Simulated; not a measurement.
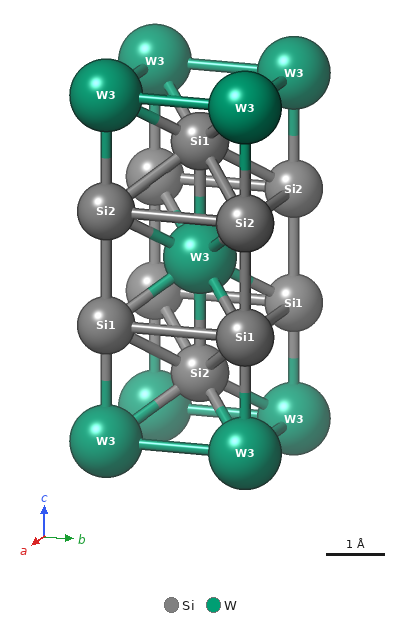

**Figure 1.** The input geometry of run 1 (ball-and-stick view of the cell 2 times as large as that of the calculation, set on its symmetry axes, seen slightly off an axis; atoms are numbered from 1 in the order of the input). An atom can appear more than once, as a periodic image. Near neighbours in the periodic cell (some may lie outside the picture): Si has 9 Si at 2.04 to 2.55 Å and 5 W at 2.07 Å; W has 10 Si at 2.07 Å and 4 W at 2.55 Å.

**Two runs on WSi$_{2}$**

System: WSi$_{2}$ (I4/mmm, 3 atoms in the cell).
Method of run 1: DFT, PBE, plane waves, PAW, no spin polarisation.

The structure derives from a Materials Project entry. Text and figures count atoms from 1; the logs count them from 0 in places.

**The input, run 1**
```yaml
crystal:
  lattice:
    - [-1.2757677694, 1.2757677694, 3.096251088]
    - [1.2757677694, -1.2757677694, 3.096251088]
    - [1.2757677694, 1.2757677694, -3.096251088]
  atoms:
    - { symbol: Si, position: [0.33498984, 0.33498984, 0.0] }
    - { symbol: Si, position: [0.66501016, 0.66501016, 0.0] }
    - { symbol: W, position: [0.0, 0.0, 0.0] }
kpoints:
  mp_grid: { grid: [16, 16, 16] }
scf:
  occupations: { method: fermi_dirac, width: 0.05 }
hamiltonian:
  xc: pbe
  pseudopotentials: { kind: paw }
output:
  forces: true
  stress: true
relax:
  f_tol: 0.01
  max_steps: 30
  cell: { stress_tol: 0.55, fix: [volume] }
```

Launched with:
```bash
dft run input.yaml --threads 1 --pin off --max-ram 3072MiB --backend cpu --events-out ev --progress --plain --runs-dir out
```

Hardware: 1 thread of Arm Neoverse V2, 24 GiB of memory available, shared host.

**Output, shortened to warnings, some set-up lines, iterations and results (run 1)**
```
Basis set: ecut = 420 eV, 383 PW (Γ), exchange–correlation on 48×48×48 points (8 copies of the dense FFT grid, shifted against one another)
Symmetry: 16 space group operations
k-points: 349 of 4096
Initial density: superposition of atomic densities (neutral atoms: chi_scale 0, normalization atom), corrected by the library's trained network
[...]
SCF iter   1: F=—  HF=-11637.418925 eV  |F-HF|=—  |Δ(HF+E_count)|=         —  Δρ=2.38e-1  dr2=9.86e0  ethr=1.77e-3  ⟨swp⟩=6.9  Hψ=35765  notcnv=0  defer=1
SCF iter   2: F=—  HF=-11634.682506 eV  |F-HF|=—  |Δ(HF+E_count)|=    2.74e0  Δρ=1.40e-1  dr2=3.45e0  ethr=1.77e-3  ⟨swp⟩=3.3  Hψ=13680  notcnv=0  defer=8
SCF iter   3: F=—  HF=-11633.218068 eV  |F-HF|=—  |Δ(HF+E_count)|=    1.46e0  Δρ=1.05e-2  dr2=1.33e-2  ethr=1.77e-3  ⟨swp⟩=4.3  Hψ=13128  notcnv=0  defer=1
SCF iter   4: F=—  HF=-11633.210084 eV  |F-HF|=—  |Δ(HF+E_count)|=   7.98e-3  Δρ=1.46e-3  dr2=2.39e-4  ethr=6.03e-5  ⟨swp⟩=2.4  Hψ=11910  notcnv=0
SCF iter   5: F=—  HF=-11633.210017 eV  |F-HF|=—  |Δ(HF+E_count)|=   6.74e-5  Δρ=1.79e-4  dr2=4.79e-6  ethr=1.09e-6  ⟨swp⟩=2.2  Hψ=7613  notcnv=0
[... 30 lines ...]
SCF iter   1: F=—  HF=-11633.772907 eV  |F-HF|=—  |Δ(HF+E_count)|=         —  Δρ=3.04e-4  dr2=1.19e-6  ethr=4.07e-8  ⟨swp⟩=4.5  Hψ=52469  notcnv=0  defer=1
SCF iter   2: F=—  HF=-11633.772935 eV  |F-HF|=—  |Δ(HF+E_count)|=   2.86e-5  Δρ=1.60e-4  dr2=3.42e-7  ethr=5.43e-9  ⟨swp⟩=1.1  Hψ=5267  notcnv=0
SCF iter   3: F=-11633.772937 eV  HF=-11633.772937 eV  |F-HF|=3.38e-10  |Δ(HF+E_count)|=   1.59e-6  Δρ=4.32e-6  dr2=9.36e-10  ethr=1.65e-11  ⟨swp⟩=4.4  Hψ=24069  notcnv=0
SCF 6 converged in 3 iterations: F = -11633.772937 eV  dr2 = 9.36e-10
relax step   6: F+E_penalty+E_count = -11633.77293679 eV  Δ(F+E_penalty+E_count) = -8.337e-4 eV  max|allowed force component| = 8.017e-3 eV/Å  Δτ_max = 0.0000 Å  P = +654.768 …
basis re-selected at this cell: Δ(F+E_penalty+E_count) = -8.337e-4 eV, ΔP = +0.048 GPa vs the last step (what re-selecting the basis moved, of the pressure what is left beyond the Pulay correction that the steps carried, after the strain that the cell walked since its last selection, with what the …
SCF converged after 3 iterations
Free energy (F): -11633.772937 eV
Harris-Foulkes:  -11633.772937 eV  (|F-HF|=3.38e-10)
Internal energy: -11633.769514 eV  (E = F + TS)
E sigma→0 (E₀):  -11633.771225 eV
Entropy (-TS):   -0.003423 eV (-1.141 meV/atom)
Fermi energy:    34.581418 eV
--- Per-component energies (eV) ---
  E_band       = 270.357340
  E_kinetic    = 651.370598
  E_local      = -465.571516  (includes V_loc(G=0)·N_el)
  E_nonlocal   = 79.178977
  E_hartree    = 264.943305
  E_xc         = -416.448947
  E_vxc        = -382.981740  (∫ρ·V_xc dr)
  E_paw        = -9599.491938  (= ΣΔE_a)
  E_vpaw       = -141.525594  (= ΣTr[D̂ρ^β])
  E_aug_tail   = -0.000073  (compensation charges beyond the density's cutoff)
  E_ewald      = -2147.749919
  E_smearing   = -0.003423  (= −TS)
  E_closure    = -0.000000  (closes the sum)
  Σ components = -11633.772937   (vs F -11633.772937, Δ=0.00e0)
--- Forces (eV/Å), atoms counted from 1 ---
  atom   1  Si    -0.00000000     0.00000000     0.00801729
  atom   2  Si     0.00000000    -0.00000000    -0.00801729
  atom   3  W      0.00000000     0.00000000     0.00000000
  max |Σ_I F_I| component: 5.55e-17 eV/Å
--- Stress (GPa, compression-positive) ---
      654.682996       0.000000       0.000000
        0.000000     654.682996      -0.000000
       -0.000000       0.000000     654.938620
  P = ⅓ Tr σ = 654.7682 GPa (6547.682 kbar)
--- Relaxed structure (5 steps of the walk, 5 accepted, 1 SCFs on fresh bases) ---
  F+E_penalty+E_count = -11633.77293679 eV   max|allowed force component| = 8.017e-3 eV/Å   (the final SCF, on the basis selected at the relaxed cell)
  cell:  # Å, volume = 20.1576 Å³
    - [-1.2373023169999122, 1.2373023169999122, 3.29175703167304]
    - [1.2373023169999122, -1.2373023169999122, 3.29175703167304]
[...]
```

Run 2 used a changed input.

**The two runs side by side**

```tsv
quantity	run 1	run 2
outcome	converged	converged
free energy per atom (eV)	−3877.9243	−3775.6568
energy per atom, smearing taken to zero (eV)	−3877.9237	−3775.6562
pressure (GPa)	654.77	621.91
largest force (eV/Å)	0.008	0.000
SCF iterations	28	28
irreducible k-points	349	349
wall time (shared host)	36 s	33 s
```

Which change of the input explains these differences?

The change (lines with − go, lines with + come):
```diff
-  xc: pbe
+  xc: lda
```

The total energies belong to different methods, so their difference says nothing on which is more stable or more accurate. The pressure goes from 654.77 to 621.91 GPa. The functional changes from PBE to LDA. Along LDA, PBEsol, PBE and RPBE the binding weakens and the preferred volume grows, so the same cell is under more pressure with the later ones. The number of SCF iterations is the same.

**Output, shortened to warnings, some set-up lines, iterations and results (run 2)**
```
Basis set: ecut = 420 eV, 383 PW (Γ)
Symmetry: 16 space group operations
k-points: 349 of 4096
Initial density: superposition of atomic densities (neutral atoms: chi_scale 0, normalization atom), corrected by the library's trained network
[...]
SCF iter   1: F=—  HF=-11331.064953 eV  |F-HF|=—  |Δ(HF+E_count)|=         —  Δρ=2.44e-1  dr2=1.03e1  ethr=1.77e-3  ⟨swp⟩=7.0  Hψ=35667  notcnv=0
SCF iter   2: F=—  HF=-11327.989575 eV  |F-HF|=—  |Δ(HF+E_count)|=    3.08e0  Δρ=1.41e-1  dr2=3.49e0  ethr=1.77e-3  ⟨swp⟩=3.2  Hψ=13944  notcnv=0  defer=8
SCF iter   3: F=—  HF=-11326.460476 eV  |F-HF|=—  |Δ(HF+E_count)|=    1.53e0  Δρ=1.10e-2  dr2=1.59e-2  ethr=1.77e-3  ⟨swp⟩=4.3  Hψ=13224  notcnv=0  defer=3
SCF iter   4: F=—  HF=-11326.450888 eV  |F-HF|=—  |Δ(HF+E_count)|=   9.59e-3  Δρ=1.90e-3  dr2=4.22e-4  ethr=7.23e-5  ⟨swp⟩=2.5  Hψ=11959  notcnv=0  defer=1
SCF iter   5: F=—  HF=-11326.450717 eV  |F-HF|=—  |Δ(HF+E_count)|=   1.71e-4  Δρ=2.09e-4  dr2=6.99e-6  ethr=1.92e-6  ⟨swp⟩=2.1  Hψ=7636  notcnv=0
[... 30 lines ...]
SCF iter   1: F=—  HF=-11326.970501 eV  |F-HF|=—  |Δ(HF+E_count)|=         —  Δρ=2.88e-4  dr2=9.06e-7  ethr=4.14e-8  ⟨swp⟩=4.5  Hψ=52385  notcnv=0  defer=1
SCF iter   2: F=—  HF=-11326.970502 eV  |F-HF|=—  |Δ(HF+E_count)|=   1.17e-6  Δρ=1.50e-4  dr2=2.57e-7  ethr=4.12e-9  ⟨swp⟩=1.1  Hψ=5293  notcnv=0
SCF iter   3: F=-11326.970503 eV  HF=-11326.970503 eV  |F-HF|=2.64e-10  |Δ(HF+E_count)|=   7.67e-7  Δρ=3.26e-6  dr2=1.97e-10  ethr=1.65e-11  ⟨swp⟩=4.8  Hψ=21927  notcnv=0
SCF 6 converged in 3 iterations: F = -11326.970503 eV  dr2 = 1.97e-10
relax step   6: F+E_penalty+E_count = -11326.97050261 eV  Δ(F+E_penalty+E_count) = -1.059e-3 eV  max|allowed force component| = 2.057e-4 eV/Å  Δτ_max = 0.0000 Å  P = +621.907 …
basis re-selected at this cell: Δ(F+E_penalty+E_count) = -1.059e-3 eV, ΔP = +0.058 GPa vs the last step (what re-selecting the basis moved, of the pressure what is left beyond the Pulay correction that the steps carried, after the strain that the cell walked since its last selection, with what the …
SCF converged after 3 iterations
Free energy (F): -11326.970503 eV
Harris-Foulkes:  -11326.970503 eV  (|F-HF|=2.64e-10)
Internal energy: -11326.966648 eV  (E = F + TS)
E sigma→0 (E₀):  -11326.968575 eV
Entropy (-TS):   -0.003854 eV (-1.285 meV/atom)
Fermi energy:    34.224163 eV
--- Per-component energies (eV) ---
  E_band       = 263.038209
  E_kinetic    = 651.751399
  E_local      = -475.093036  (includes V_loc(G=0)·N_el)
  E_nonlocal   = 87.901649
  E_hartree    = 265.263639
  E_xc         = -415.088341
  E_vxc        = -383.791175  (∫ρ·V_xc dr)
  E_paw        = -9294.288554  (= ΣΔE_a)
  E_vpaw       = -148.257766  (= ΣTr[D̂ρ^β])
  E_aug_tail   = -0.000059  (compensation charges beyond the density's cutoff)
  E_ewald      = -2147.865160
  E_core_change = 0.451814  (= ΣΔE_core)
  E_smearing   = -0.003854  (= −TS)
  E_closure    = -0.000000  (closes the sum)
  Σ components = -11326.970503   (vs F -11326.970503, Δ=0.00e0)
--- Forces (eV/Å), atoms counted from 1 ---
  atom   1  Si     0.00000000     0.00000000     0.00020569
  atom   2  Si     0.00000000    -0.00000000    -0.00020569
  atom   3  W      0.00000000     0.00000000     0.00000000
  max |Σ_I F_I| component: 1.53e-16 eV/Å
--- Stress (GPa, compression-positive) ---
      621.726701       0.000000       0.000000
        0.000000     621.726701       0.000000
        0.000000       0.000000     622.266107
  P = ⅓ Tr σ = 621.9065 GPa (6219.065 kbar)
--- Relaxed structure (5 steps of the walk, 5 accepted, 1 SCFs on fresh bases) ---
  F+E_penalty+E_count = -11326.97050261 eV   max|allowed force component| = 2.057e-4 eV/Å   (the final SCF, on the basis selected at the relaxed cell)
  cell:  # Å, volume = 20.1576 Å³
    - [-1.2391956558859947, 1.2391956558859947, 3.281705914430993]
    - [1.2391956558859947, -1.2391956558859947, 3.281705914430993]
[...]
```

For both runs: Spin–orbit coupling is left out, which matters for W. For run 1: The cell is under a pressure of 655 GPa at this level, so it is not at its equilibrium volume. For run 2: The cell is under a pressure of 622 GPa at this level, so it is not at its equilibrium volume.
